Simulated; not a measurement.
# LaAg: crystal structure

LaAg (space group Pm3̄m, No. 221), a = 3.754 Å. This is the relaxed structure, by PBEsol.

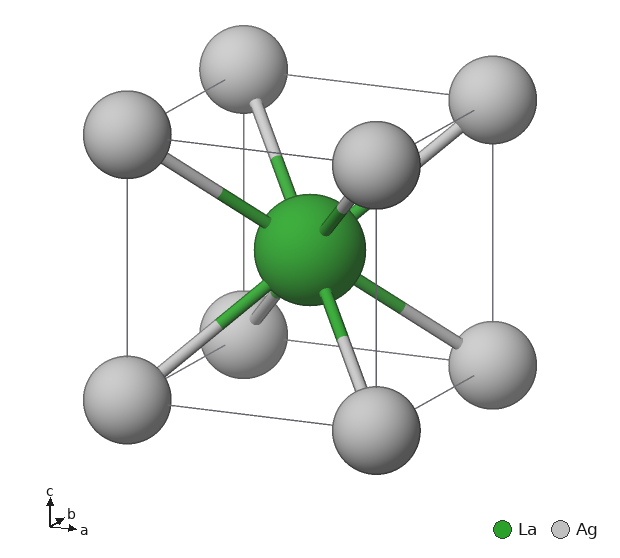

Thin lines mark the conventional cell.

Each La has eight Ag and six La neighbours, eight at 3.25 Å and six at 3.75 Å. Each Ag has eight La neighbours, 3.25 Å away, at the corners of a regular cube.

The conventional cell holds 1 formula unit in 52.9 Å³, which makes a density of 7.75 g/cm³. Whether LaAg takes this structure at room conditions isn't tested here.

Cost of the run (cell relaxation, PBEsol, LaAg, 2 atoms, k-mesh 10×10×10, cutoff 420 eV): 7.2 s of wall time on 4 threads of Arm Neoverse V2, shared host.
